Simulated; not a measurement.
LaAgO2. A set of calculations on one system.

Space group P6_3/mmc; the calculation finds a residual pressure of about −5 GPa at this fixed cell. The cell comes from a database of computed structures, not from a measurement.

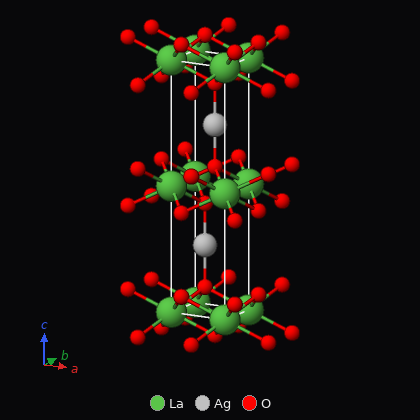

The conventional cell.

Input file:

```
crystal:
  lattice:
    - [3.8164650104, 0.0, 0.0]
    - [-1.9082325052, 3.3051556517, 0.0]
    - [0.0, 0.0, 12.2811925032]
  atoms:
    - { symbol: La, position: [0.0, 0.0, 0.0] }
    - { symbol: La, position: [0.0, 0.0, 0.5] }
    - { symbol: Ag, position: [0.33333333, 0.66666667, 0.25] }
    - { symbol: Ag, position: [0.66666667, 0.33333333, 0.75] }
    - { symbol: O, position: [0.33333333, 0.66666667, 0.08416111] }
    - { symbol: O, position: [0.33333333, 0.66666667, 0.41583889] }
    - { symbol: O, position: [0.66666667, 0.33333333, 0.58416111] }
    - { symbol: O, position: [0.66666667, 0.33333333, 0.91583889] }
basis:
  ecutwfc: 420
  fft_grid_basis: typed
kpoints:
  mp_grid: { grid: [9, 9, 2] }
hamiltonian:
  xc: lda
scf:
  occupations: { method: gaussian, width: 0.05 }
output:
  forces: true
  stress: true
  eigenvalues: true
  bader: true
  write_density: true
  volumetric_format: npy
  elf: true
```

Command:

```sh
dft run input.yaml --threads 2 --pin off --max-ram 4096MiB --backend cpu --events-out ev --progress --plain --runs-dir out
```

The picture shows the conventional cell (a = 3.82 Å, b = 3.82 Å, c = 12.28 Å, α = 90.00°, β = 90.00°, γ = 120.00°).

All numbers below come from an electronic-structure code, DFT LDA, scalar-relativistic, plane waves, PAW.

Core electrons are frozen (PAW), so the maps are meaningful between the atoms, not at the nuclei.

### 1. Bonding charge

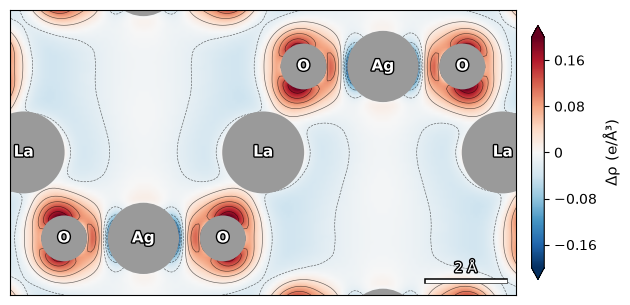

Bonding charge density, ρ(crystal) − Σ ρ(neutral atoms): a map on the (110) plane of the conventional cell, with grey discs over the atomic cores. Cores are masked to 1.0 Å (La), 0.9 Å (Ag) and 0.6 Å (O).

Question: Describe the bonding charge.

Answer: Ag–O (2.04 Å): Δρ is −0.02 e/Å³ at the midpoint (close to a masked core, so read it with care).
- La–O (2.43 Å): Δρ is +0.04 e/Å³ at the midpoint (close to a masked core, so read it with care).
- Over the whole cell, outside the masked cores, the largest gain lies at the edge of the masked core of O, and the largest loss lies at the edge of the masked core of Ag.
- The rearranged charge, half the integral of |Δρ|, is about 0.26 e an atom.
- Bader charges: La +2.05, Ag +0.39 and O −1.22 e.

### 2. States by energy

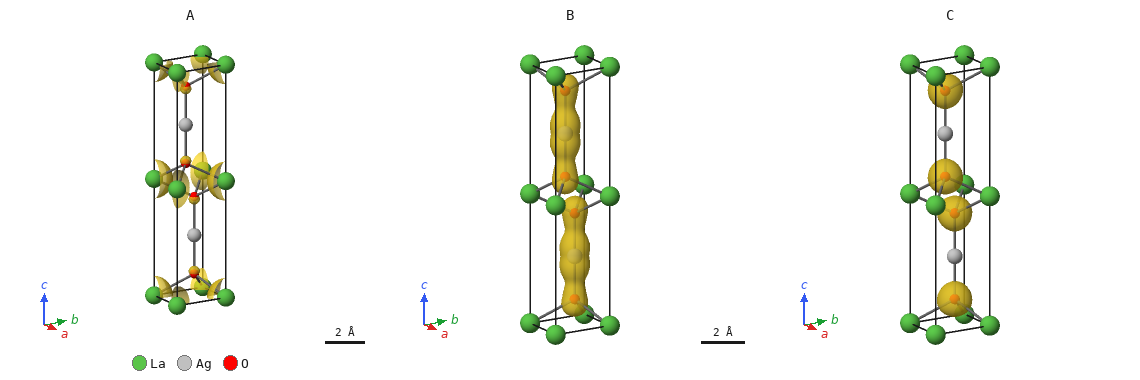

LaAgO2: densities of the states in three energy windows, as isosurfaces (each at a level of its own) in the conventional cell.

Question: The windows, about the valence-band maximum, are −17.5 to −15.8 eV, −13.7 to −11.9 eV and −4.9 to −3.2 eV. Which panel shows which?

Answer: Panel A: −13.7 to −11.9 eV, a separate group of bands, mainly La 5p (85 %) and O 2s (10 %).
Panel B: −4.9 to −3.2 eV, the lower third of the upper valence band, mainly Ag 4d (45 %) and O 2p (45 %).
Panel C: −17.5 to −15.8 eV, a separate group of bands (semicore or deep states), mainly O 2s (65 %) and La 5p (15 %).
The characters are Löwdin shares on a minimal set of atomic orbitals.

### 3. Doping

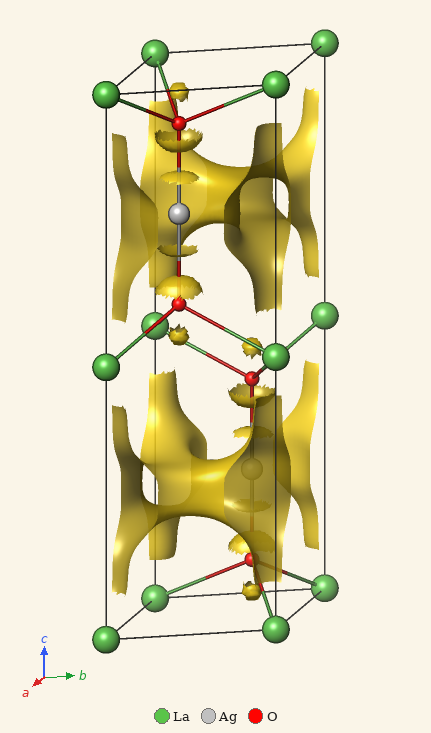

Where the extra electron sits when 0.25 electron is added to the 8-atom cell of the calculation (uniform compensating background, atoms fixed); the change of density for each carrier, counted positive where the carrier is: yellow surfaces at +0.01, none at −0.01 1/Å³, in the conventional cell seen slightly off an axis (the regions close to the nuclei are left out). Cores are masked to 1.0 Å (La), 0.9 Å (Ag) and 0.6 Å (O).

Question: Describe the change of density.

Answer: Summed over atomic cells sized by the Bader volumes, the added electron divides as Ag about 50 %, O about 25 % and La about 20 %; the most favoured element is Ag, which fills 35 % of the volume.
Over the whole cell, outside the cores, it is densest at the edge of the masked core of La.
The counter-flow of charge adds up to under 0.1 e for each carrier.
These are shares of the net change, screening included; the states that take the carrier can be more concentrated.

### 4. Change of volume

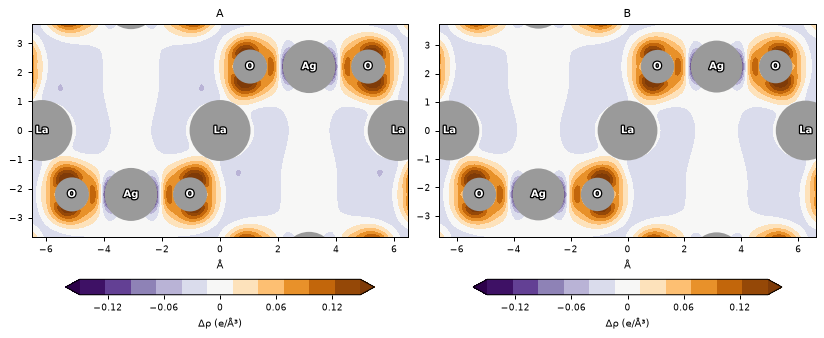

LaAgO2: deformation density on the (110) plane of the conventional cell at two volumes, with the same fractional coordinates and one colour scale. Grey discs cover the cores. Panel B has 106 % of the volume of panel A.

Question: What changes between the database cell and the scaled one?

Answer: The pressure is −5.3 GPa in A and −9.7 GPa in B.
- Bader charges in A: La +2.05, Ag +0.39 and O −1.22 e; in B: La +2.06, Ag +0.39 and O −1.23 e.
- The rearranged charge is 0.26 e an atom in A and 0.27 e in B.

### 5. Taking out a sublattice

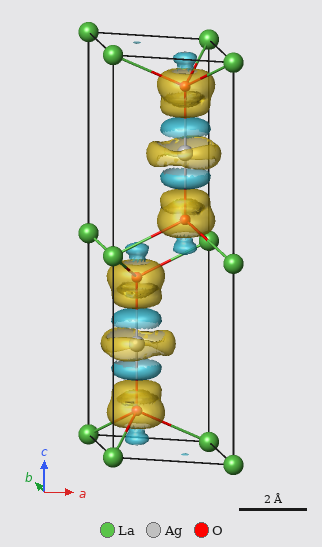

Density of the crystal less the densities of its Ag sublattice and of the rest (La and O), each computed alone with the atoms in place (the rest with spin, the Ag sublattice without): yellow surfaces at +0.02 and cyan ones at −0.02 e/Å³, in the conventional cell seen slightly off an axis (the regions close to the nuclei are left out). Cores are masked to 1.0 Å (La), 0.9 Å (Ag) and 0.6 Å (O).

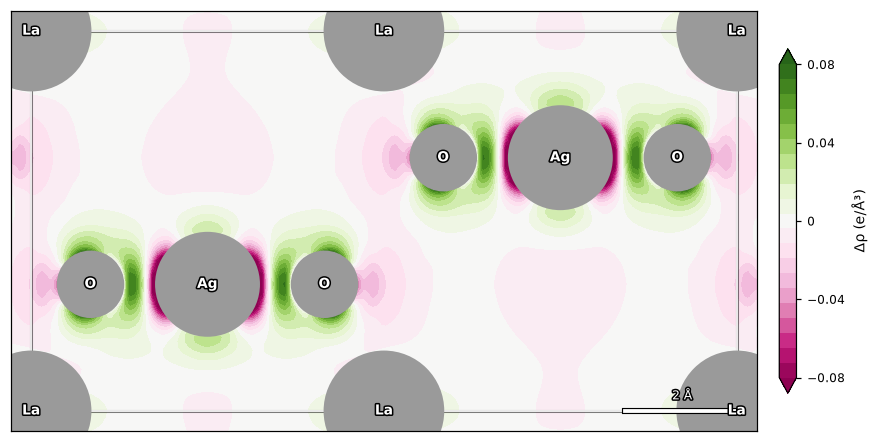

Second picture: a map on the (110) plane of the conventional cell, with grey discs over the atomic cores.

Question: Which way does charge flow, and where does it go?

Answer: Over the whole cell, outside the masked cores, the largest gain lies at the edge of the masked core of O, and the largest loss lies at the edge of the masked core of Ag. About 0.4 e is rearranged for each Ag atom. By Bader's partition Ag carries +0.39 e, so it gives electrons to the rest.

Question: How much energy binds the Ag sublattice to the rest, with both frozen?

Answer: E(crystal) − E(Ag sublattice) − E(rest) is −4.7 eV for each Ag atom (negative: bound). The references are the frozen sublattices, not the elements, so this isn't a formation energy. A moment in a sublattice run without spin would make it less negative.

### 6. Putting it together

Charge passes from La (Pauling electronegativity 1.10, the largest loss an atom) to O (3.44, the largest gain), the direction that the scale predicts; the Bader charges fall short of whole formal charges, as they usually do. The two pressures give a mean stiffness −ΔP/Δln V of about 76 GPa over this range, with the atoms held at their fractional positions.

Time and hardware: 6 timed runs behind this (inputs of 2 to 8 atoms) took 4.1 to 34 s of wall time each (median 31 s), on 2 threads of Arm Neoverse V1. The hosts were shared, and the program was a development build.
